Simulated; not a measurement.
# Structure of Mo

Mo, cubic, space group Im3̄m (No. 229); a = 3.161 Å. The picture shows the structure after relaxing cell and atoms with PBE.

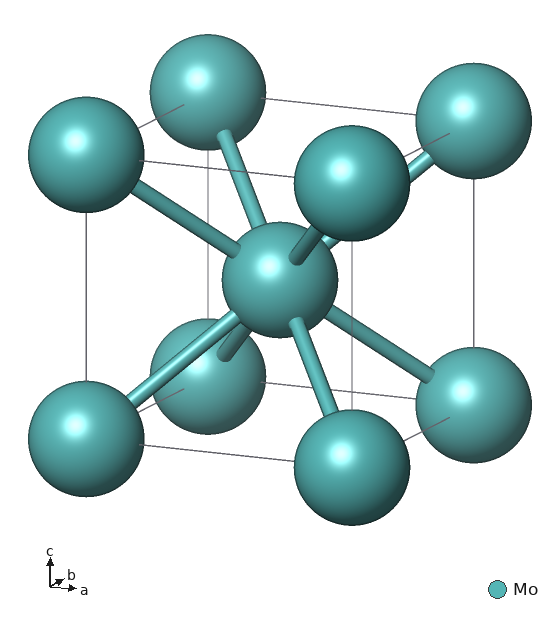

An atom on a face belongs half to this cell, one on an edge a quarter and one at a corner an eighth, since the neighbouring cells share it. That gives:

| element | place | drawn | share of each | atoms |
| --- | --- | --- | --- | --- |
| Mo | at a corner | 8 | 1/8 | 1 |
| Mo | inside | 1 | 1 | 1 |

So the cell holds 2 Mo.

Its volume is 31.59 Å³ and the atoms in it weigh 191.90 u, so the density is 191.90 × 1.6605 / 31.59 = 10.09 g/cm³.

Measured cost: 2.5 s on 4 threads of Arm Neoverse V1, shared host (cell relaxation, PBE, Mo, 1 atom, k-mesh 17×17×17, cutoff 420 eV).
